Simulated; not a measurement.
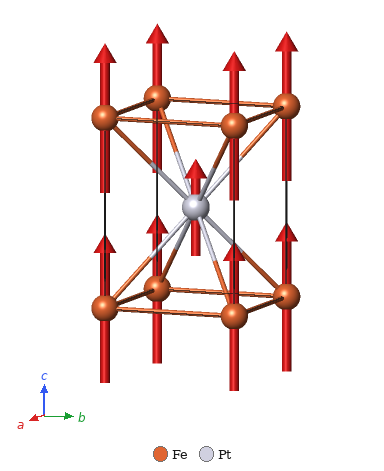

Ball-and-stick representation of a periodic structure, projected slightly off an axis. The parallelepiped is the simulation cell. Arrows are the site magnetic moments above 0.25 μB; longer means larger, and red and blue are up and down (without spin-orbit coupling the axis itself is arbitrary).

This is the state reached for FePt. The calculation used DFT PBE, scalar-relativistic, plane waves, PAW, with a basis cut at 420 eV, Brillouin-zone sampling on an 18×18×14 mesh, Gaussian smearing of 0.1 eV, collinear spins.

> Read the magnetic state from the picture.

Ferromagnetic (within this cell). Site moments: 1 Fe +3.0 μB and 1 Pt +0.4 μB. The net spin moment of the whole cell is 3.3 μB.

The structure comes from a structure listed in the Materials Project. Earlier steps of the study may have refined or changed the cell and positions. It was the input of a calculation with the program.

Timing: a run of the PBE single point behind this (2 atoms in its input) needed 88 s of wall time on one thread of Arm Neoverse N1. Command: `dft run input.yaml --threads 1 --pin off --max-ram 1331MiB --backend cpu --events-out ev --progress --plain --runs-dir out`. The host was shared, and the program was a development build.
